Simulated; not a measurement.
# Charge state +1 of Se_O in SnO2 (P4_2/mnm), part 2 of 2

Aim: the structure, spin and electronic states of Se_O in SnO2 (P4_2/mnm) with charge +1. The model is a cell of 72 host atoms with 1 O taken out and 1 Se put in.

Plane-wave PAW DFT, r2SCAN; relaxation and single points of a defect supercell at fixed charge in a uniform background.

So far: The starting structure; Geometry, r2SCAN.

## 2. Geometry, r2SCAN (continued)

Level of this step: plane-wave PAW DFT, r2SCAN; relaxation of all atoms of a defect supercell at fixed charge in a uniform background; PAW set soft_1.

Step by step:

```csv
step,energy less that of the first step (eV),largest force component (eV/Å)
1,0.0000,11.7633
2,-5.4206,3.9229
3,-8.1807,1.1111
4,-8.4001,0.1636
5,-8.4152,0.1451
6,-8.4204,0.1150
7,-8.4274,0.0980
8,-8.4291,0.0700
9,-8.4297,0.0378
10,-8.4299,0.0363
11,-8.4304,0.0049
```

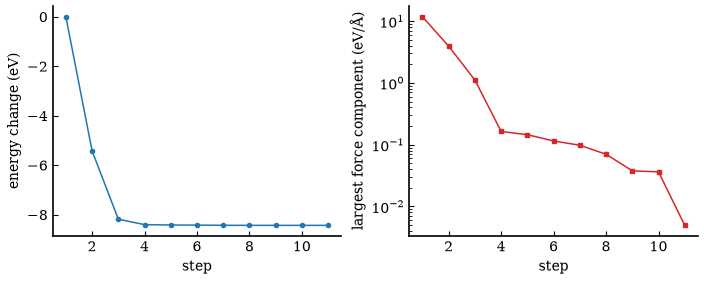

Energy and largest force along the relaxation.

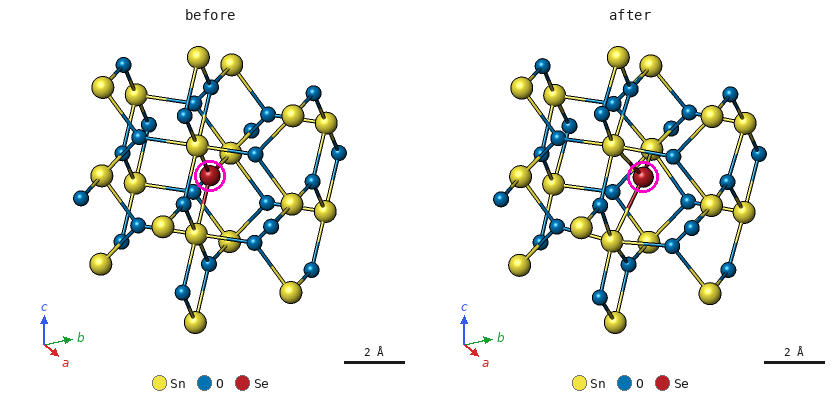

Before and after: the atoms that start within 5 Å of the centre. Se28, which moves most, is ringed if it is among them.

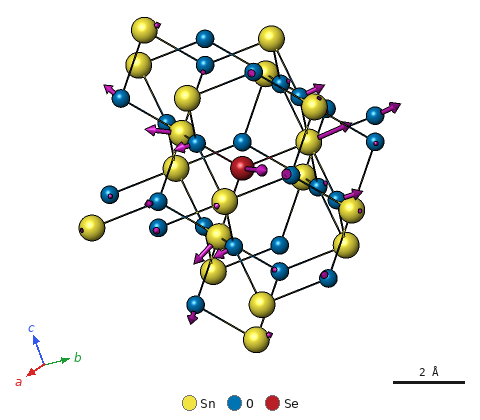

Displacements in the relaxation from the typed sites near the centre, exaggerated, the mean shift taken out; the longest in the cell stands for 0.47 Å.

The atoms that moved most (Å, from the sites as typed, ahead of the random displacement, the mean shift of all atoms taken out):

```csv
atom,dx,dy,dz,length
Se28,0.239,0.408,-0.002,0.473
Sn25,-0.335,0.232,0.000,0.408
Sn68,0.164,-0.191,0.131,0.283
Sn62,0.158,-0.194,-0.131,0.283
O27,-0.213,0.124,0.000,0.247
O36,-0.162,0.151,0.012,0.222
O30,-0.160,0.149,-0.013,0.219
O71,0.142,-0.114,0.022,0.184
```

The largest force component ends at 0.0049 eV/Å, within the tolerance of 0.02 eV/Å. The energy fell by 8.43 eV, counted from the randomly displaced start.

Neighbours of Se28 at the end:

```csv
atom,distance (Å)
Sn25,2.399
Sn62,2.456
Sn68,2.458
O65,2.791
O71,2.802
O30,2.821
O36,2.825
O63,2.832
O45,2.855
```

## 3. Single point

Defect states can disperse in a cell of this size, so the energy is taken again at a 2×2×2 shifted mesh, on the relaxed structure. This run also reports how far each state near the gap is spread, and the spin density at the nuclei.

The sampling is now a 2×2×2 shifted mesh.

File qp1_M1.point/input.yaml:

```yaml
crystal:
  checkpoint: "../qp1_M1.relax.run"
  host: checkpoint
total_charge: 1
basis:
  ecutwfc: 500
  xc_grid: 2
hamiltonian:
  xc: r2scan
  pseudopotentials: { kind: paw, paw: { folder: soft_1 } }
kpoints:
  mp_grid: { grid: [2, 2, 2], shift: [0.5, 0.5, 0.5] }
magnetization:
  spin_polarized: true
  initial_magnetization: 1
  spin_locking: { lock_magnetization: hard }
scf:
  occupations: { method: fermi_dirac, width: 0.01 }
  max_iter: 100
output:
  forces: true
  eigenvalues: true
  charged_corrections:
    epsilon: [4.6, 4.6, 4.91]
    static_epsilon: [13.48, 13.48, 10.42]
    defect_position: [0.402971, 0.597029, 0.5]
  eigenstates: { localisation: true }
  populations: true
  efg: {}
  band_densities: [{ bands: [v1, v1] }, { bands: [c1, c1] }]
  write_density: true
  write_potential: true
  volumetric_format: npy
checkpoint:
  read: "../qp1_M1.relax.run"
  write: "../qp1_M1.point.run"
  compress: false
  write_wavefunctions: false
  write_every: 100000
```

Launch:

```bash
> dft run input.yaml --threads 4 --pin off --max-ram 15073MiB --backend cpu --events-out ev --progress --plain --runs-dir out
```

Numbers of over 12 decimals in the logs are rounded to 6 here.

What it wrote:

```text
[...]
crystal.checkpoint: the structure is that of <dir>, a `relax` run, at its step 11: its result, under r2scan at a charge of 1 e; 72 atoms read, 0 with a starting moment; crystal.structure_sha256 for this input is
Sn: output.efg is read without spin–orbit coupling, which moves field gradients at and beside such atoms by some per cent and up to a factor of two; PAW files take it under magnetization.noncollinear and magnetization.spin_orbit
[...]
Crystal: 72 atoms, lattice volume = 869.415 Å³
Basis set: ecut = 500 eV, 22119 PW (Γ), exchange–correlation on 144×144×144 points (8 copies of the dense FFT grid, shifted against one another)
Bands: 389, of which v1, the nominal top of the filled ones, is band 317 counted from 1 (316 counted from 0)
Symmetry: 1 space group operations
[...]
k-points: 4 of 8 (time reversal used)
[...]
Stability of the state it starts from, as read at its close in the collinear treatment: not read, because the mixer in use, unlike msr1, does not test its closes by its own steps (another_mixer); its run was given moments
Starting moments: Σ|m| = 1 μB on 72 of 72 sites; this step starts from the density that it was given
[...]
SCF iter   8: F=-177147.124533 eV  HF=-177147.124533 eV  |F-HF|=2.50e-9  |Δ(HF+E_count)|=   3.10e-8  Δρ=8.12e-7 (↑8.12e-7 ↓7.74e-7)  dr2=1.32e-8  dr2_τ=1.67e-10  dr2_m=1.62e-10  M=1.000 μB ∫|m|=1.151 μB  ethr=1.43e-11  ⟨swp⟩=8.0  Hψ=17085  notcnv=0
SCF 1 converged in 8 iterations: F = -177147.124533 eV  dr2 = 1.32e-8
[...]
this state was not tested for a lower state beside it, because the mixer in use, unlike msr1, does not test its closes by its own steps (another_mixer; see scf.mixing.algorithm and scf.lower_state_search)
SCF converged after 8 iterations
Magnetization: 1.0000 μB (317.0000 up, 316.0000 down)
Absolute magnetization: 1.1435 μB (∫|ρ↑−ρ↓|, with the PAW one-centre terms)
[...]
Per-site moments (μB) at R_I (Å): [(0.000242547, 0.846049), (-3.521203678704218e-5, 0.840169), (9.957643215469157e-5, 0.846902), [... 69 left out ...]
Free energy (F): -177147.124533 eV
[...]
Internal energy: -177147.124533 eV  (E = F + TS)
E sigma→0 (E₀):  -177147.124533 eV
Fermi energy:    9.710721 (↑ 10.645712, ↓ 9.710716) eV
[...]
--- Forces (eV/Å), atoms counted from 1 ---
  atom   1  Sn    -0.00169921     0.00086543    -0.00566298
  atom   2  Sn     0.00274715    -0.00075563     0.00060221
  [... 9 atoms left out ...]
  atom  12  O     -0.00194441     0.00084408     0.00507883
  [... 5 atoms left out ...]
  atom  18  O     -0.00495608    -0.00591975     0.00202985
  [... 6 atoms left out ...]
  atom  25  Sn    -0.01001366    -0.00095000     0.00503129
  [... 2 atoms left out ...]
  atom  28  Se     0.00815079    -0.00020772     0.01226327
  atom  29  O      0.00554521     0.00288446     0.00048147
  [... 5 atoms left out ...]
  atom  35  O      0.00143897     0.00857335    -0.00181270
  [... 9 atoms left out ...]
  atom  45  O      0.00235577    -0.00367374    -0.00177018
  [... 16 atoms left out ...]
  atom  62  Sn     0.01637806     0.00210034    -0.00655843
  [... 2 atoms left out ...]
  atom  65  O      0.01370535     0.00680245    -0.00674191
  [... 2 atoms left out ...]
  atom  68  Sn    -0.02019759    -0.00978701     0.00349369
  [... 4 atoms left out ...]
  max |Σ_I F_I| component: 3.79e-3 eV/Å
--- PAW observables at the nuclei: V_zz in 10²¹ V/m², potentials from the cell's mean, atoms counted from 1 ---
  [... 22 lines on atoms farther from the defect left out ...]
  atom  12  O  V_zz =   -10.164701   η = 0.1981   by run symmetry: allowed
            electrostatic potential = -627.185453 V   contact ρ = 2155.606826 e/Å³   contact ρ_s (e/Å³): all electrons +0.061407, valence +0.094484
  [... 10 lines on atoms farther from the defect left out ...]
  atom  18  O  V_zz =   -10.175978   η = 0.2002   by run symmetry: allowed
[...]
atom  25  Sn V_zz =   -13.847563   η = 0.7032   by run symmetry: allowed
[...]
atom  28  Se V_zz =   +35.757107   η = 0.2151   by run symmetry: allowed
[...]
atom  29  O  V_zz =    -9.652024   η = 0.0902   by run symmetry: allowed
[...]
atom  35  O  V_zz =    -9.627956   η = 0.0915   by run symmetry: allowed
[...]
atom  45  O  V_zz =   -10.519357   η = 0.2254   by run symmetry: allowed
[...]
atom  62  Sn V_zz =   -11.290151   η = 0.4757   by run symmetry: allowed
[...]
atom  65  O  V_zz =    -9.550385   η = 0.1659   by run symmetry: allowed
[...]
atom  68  Sn V_zz =   -11.185806   η = 0.4821   by run symmetry: allowed
[...]
F Makov-Payne    = n/a  (the rows are of the electrons' constant alone; dft place-levels tells what screens the charge)
[...]
--- Band table (eV; the first three rows and the last of 8) ---
[...]
[... further k-points left out ...]
--- Löwdin populations: 72 sites ---
  site symbol       q [e]    m [muB]
     0     Sn     12.1348    -0.0000
     1     Sn     12.1217    -0.0002
  [... 9 atoms left out ...]
    11      O      6.8584     0.0190
  [... 5 atoms left out ...]
    17      O      6.8581     0.0201
  [... 6 atoms left out ...]
    24     Sn     12.2499    -0.0062
  [... 2 atoms left out ...]
    27     Se     15.9046     0.6766
    28      O      6.8499     0.0357
  [... 5 atoms left out ...]
    34      O      6.8496     0.0366
  [... 9 atoms left out ...]
    44      O      6.8537     0.0081
  [... 16 atoms left out ...]
    61     Sn     12.2649    -0.0065
  [... 2 atoms left out ...]
    64      O      6.8571     0.0466
  [... 2 atoms left out ...]
    67     Sn     12.2648    -0.0061
  [... 4 atoms left out ...]
  spilling = 0.004996 (of n_electrons = 633.000000)
--- Band densities, each state counted as filled ---
  window                                       electrons  max residual (eV)  cut levels
  bands: [v1, v1]                    1.000000 + 1.000000             3.1e-4           0
  bands: [c1, c1]                    1.000000 + 1.000000             1.2e-4           0
```

The job ended after 5.4 min (4 threads of Intel Xeon 6975P-C (Granite Rapids), shared host; peak memory 8.2 GiB).

The column dr2 measures how far the density is from self-consistency, as an energy; F and HF (Harris–Foulkes) agree once it is small.

Under r2SCAN at a 2×2×2 shifted mesh the largest force component on this structure is 0.02 eV/Å.

From eigenstates.tsv, first k-point; energies on the run's zero. The participation number counts the atoms that a state is spread over, of 72; bands count from 0.

```csv
spin,band,energy (eV),occupation,participation,largest share on,share
down,310,8.660,1.00,32.2,O9,0.07
down,311,8.681,1.00,33.0,O4,0.06
down,312,8.740,1.00,33.2,O42,0.06
down,313,8.976,1.00,43.4,O33,0.04
down,314,9.163,1.00,11.0,Se28,0.21
down,315,9.232,1.00,10.3,Se28,0.25
down,316,10.183,0.00,3.3,Se28,0.53
down,317,12.153,0.00,68.6,Se28,0.02
down,318,13.632,0.00,64.1,Sn62,0.03
down,319,13.708,0.00,65.3,Sn32,0.03
down,320,13.853,0.00,68.1,Sn7,0.03
up,311,8.664,1.00,33.5,O6,0.06
up,312,8.717,1.00,31.2,O42,0.07
up,313,8.909,1.00,34.3,Se28,0.10
up,314,9.053,1.00,9.1,Se28,0.22
up,315,9.079,1.00,8.8,Se28,0.26
up,316,9.171,1.00,12.1,Se28,0.23
up,317,12.120,0.00,68.9,Sn61,0.02
up,318,13.605,0.00,61.8,Sn62,0.04
up,319,13.691,0.00,63.9,Sn26,0.03
up,320,13.833,0.00,67.8,Sn68,0.03
up,321,14.313,0.00,58.5,Sn61,0.04
```

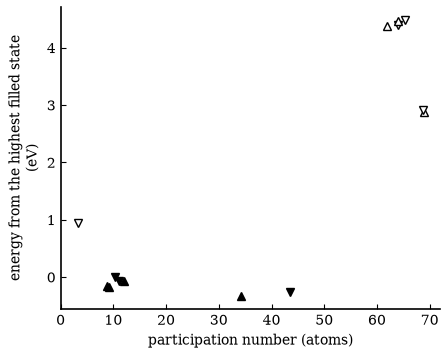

States next to the filling edge at the first k-point: energy against spread. Filled marks are occupied, open marks empty; triangles up and down are the spins.

Under r2SCAN at the first k-point of a 2×2×2 shifted mesh, the highest filled state is spin down, spread over 10 of 72 atoms, and the lowest empty one, 0.95 eV above it, is spin down, spread over 3 of 72 atoms.

Löwdin populations of the atoms near the centre, and their excess over far atoms of the same element, which can also hold differences between inequivalent host sites (the log counts sites from 0):

```csv
atom,distance from the centre (Å),electrons,excess
Se28,0.47,15.905,-
Sn62,2.32,12.265,0.138
Sn68,2.33,12.265,0.138
Sn25,2.46,12.250,0.123
O45,2.68,6.854,-0.006
O18,2.92,6.858,-0.002
O12,2.92,6.858,-0.001
O29,2.95,6.850,-0.010
```

The largest moments in the atoms' spheres: Se28 0.38, O63 0.10, O65 0.05, O71 0.04, O35 0.03, O29 0.03 μB.

Contact couplings A = (2/3) μ0 ge μB gN μN ρs / (2S h), for each element's most abundant magnetic isotope:

```csv
atom,isotope,distance from the centre (Å),contact spin density (e/Å³),A (MHz)
Se28,77Se,0.47,3.22,408.3
Sn62,119Sn,2.32,-0.338,84.0
Sn68,119Sn,2.33,-0.316,78.5
Sn25,119Sn,2.46,-0.311,77.2
Sn44,119Sn,4.26,-0.148,36.8
Sn50,119Sn,4.26,-0.148,36.7
O63,17O,3.31,0.226,-20.3
Sn61,119Sn,3.66,-0.0733,18.2
Sn7,119Sn,3.62,-0.0726,18.0
Sn19,119Sn,3.80,-0.0554,13.8
```

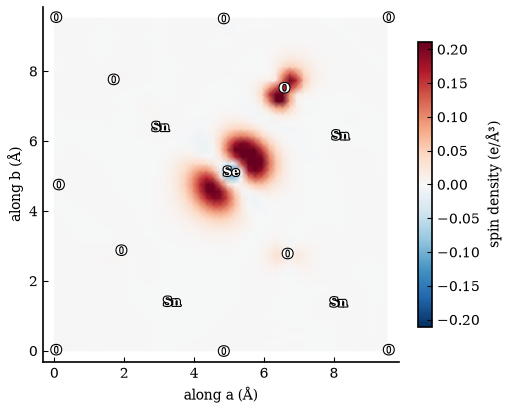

Spin density in the ab plane at fractional z = 0.500, through the centre, with atoms of Sn and O and Se within 0.45 Å of it.

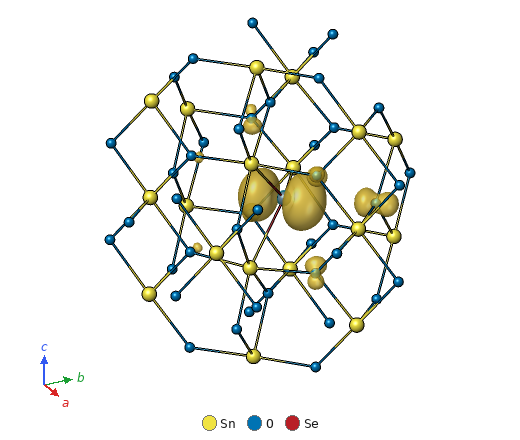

Surfaces of spin density = ±0.054 e/Å³, which hold about 50 % of the integral of its size. The two colours are the two signs. Atoms within 5.5 Å of the centre are drawn.

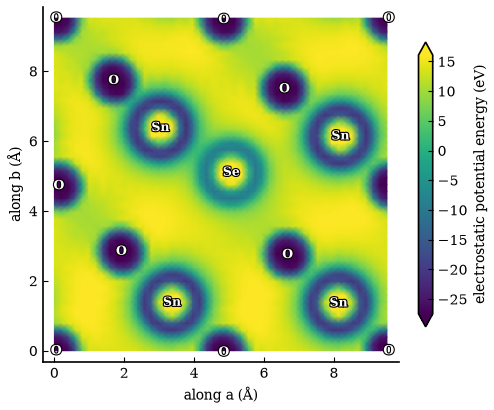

Electrostatic potential energy in the ab plane at fractional z = 0.500, through the centre, with atoms of Sn and O and Se within 0.45 Å of it. With pseudopotentials it is smooth inside the atoms' cores, unlike the true potential.

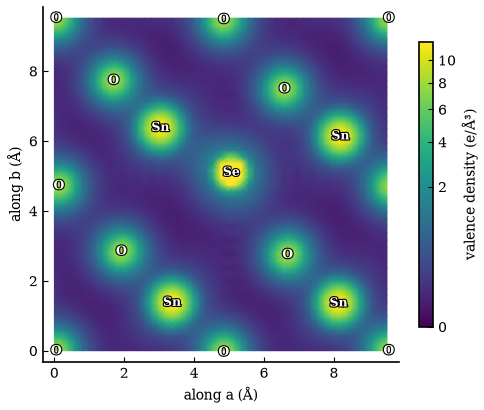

Valence density in the ab plane at fractional z = 0.500, through the centre, with atoms of Sn and O and Se within 0.45 Å of it. It is the smooth field of the valence electrons, not physical close to the nuclei. The colour scale is stretched toward low values.

From the caveats of place-levels on the r2SCAN run of this state at a 2×2×2 shifted mesh, each cut to its opening words:

- charge +1 (1 μB): its displacements don't fall off away from the defect: farther atoms stand 0.065 Å off the host's places
- charge +1 (1 μB): flagged: stability check not made

## 4. Outcome

```json
{
 "charge": "+1",
 "total moment": "1.00 μB, locked in the input",
 "energy gained in the first finished relaxation of this state as set up": "8.43 eV, from the randomly displaced start",
 "largest displacement from the ideal sites": "0.47 Å",
 "neighbours of Se28": "Sn 2.40, Sn 2.46, Sn 2.46, O 2.79, O 2.80, O 2.82, O 2.82, O 2.83, O 2.86 Å",
 "correction by place-levels, image charge and alignment (r2SCAN)": "0.44 eV",
 "move of Se28 off its site": "0.47 Å",
 "highest filled state at the first k-point": "spin down, spread over 10 of 72 atoms",
 "lowest empty state at the first k-point": "0.95 eV above it, spin down, spread over 3 of 72 atoms",
 "largest moment in an atom's sphere": "0.38 μB on Se28",
 "largest contact hyperfine coupling": "408 MHz (77Se, Se28)"
}
```

**Reading.** At charge +1 the cell relaxes by 8.43 eV from its start (a figure that depends in part on that start) in its first finished relaxation; after the last one (r2SCAN) atoms stand up to 0.47 Å from the ideal sites; at the first k-point the highest filled state is spread over 10 of 72 atoms and the lowest empty one lies 0.95 eV above it. place-levels (r2SCAN) holds charge +1 at 1 μB, and puts (+1/0) at 0.58 eV above the valence top, with a gap of 1.80 eV. The energy fell by 8.430 eV from the randomly displaced start; against the sites as typed, Se28 ends farthest off, by 0.47 Å, once the mean shift is taken out. Against a neutral run at the same places, place-levels reads the difference in charge as narrow (1.10 Å where it is widest against the cell, wide from 1.65 Å); the carrier so read can be that of either run. Limits: r2SCAN makes the gap too small and tends to spread out bound carriers; spin–orbit coupling, which can matter with heavy atoms, is left out.

[Logs are printed without paths, hosts, clocks, repeated set-up lines and the standing remarks that a program may print on its own settings, such as how far it seeks lower states.]

[Hosts, paths, dates, database ids (printed as entryN), source tags and the programs' standing remarks are cut or masked in the printed files.]

[A defect's name tells the site on which it was built; relaxed atoms can leave that site.]

[For some hosts the program warned that the k-mesh of the response run may be too coarse for force constants and the static dielectric constant; such warnings are not shown here.]
